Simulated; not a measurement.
# Zone-centre vibrations of KMgF₃

KMgF₃ in the cubic space group Pm3̄m, with a = 3.989 Å. Zone-centre modes computed with PBEsol by linear response (a plane-wave cutoff of 1143 eV and 6 × 6 × 6 k-points), at the computed lattice constants. Each line is drawn with a width of 12 cm⁻¹, chosen for the plot; the lines are those of transverse modes, and the longitudinal ones of polar modes lie higher.

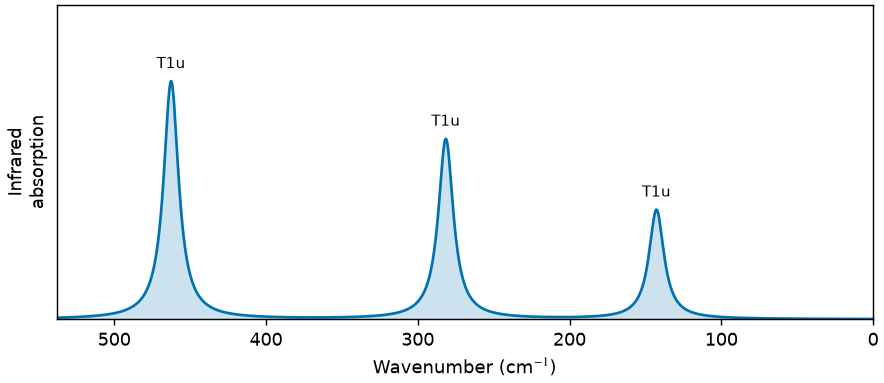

Of the 15 modes at the zone centre three are acoustic. The other 12 lie at four frequencies. In the infrared spectrum the T1u mode at 462.5 cm⁻¹ is the strongest. The vibrations raise the dielectric constant from 2.12 (electrons alone) to 7.07.

| frequency (cm⁻¹) | modes | symmetry | infrared (strongest = 100) |
| --- | --- | --- | --- |
| 142.7 | 3 | T1u | 46 |
| 180.8 | 3 | T2u | 0 |
| 281.5 | 3 | T1u | 76 |
| 462.5 | 3 | T1u | 100 |

The run (DFPT phonons, PBEsol, KMgF3, 5 atoms, k-mesh 6×6×6, cutoff 1142.9 eV) took 3.3 min on 4 threads of Intel Xeon at 2.50GHz (Skylake/Cascade Lake), shared host.
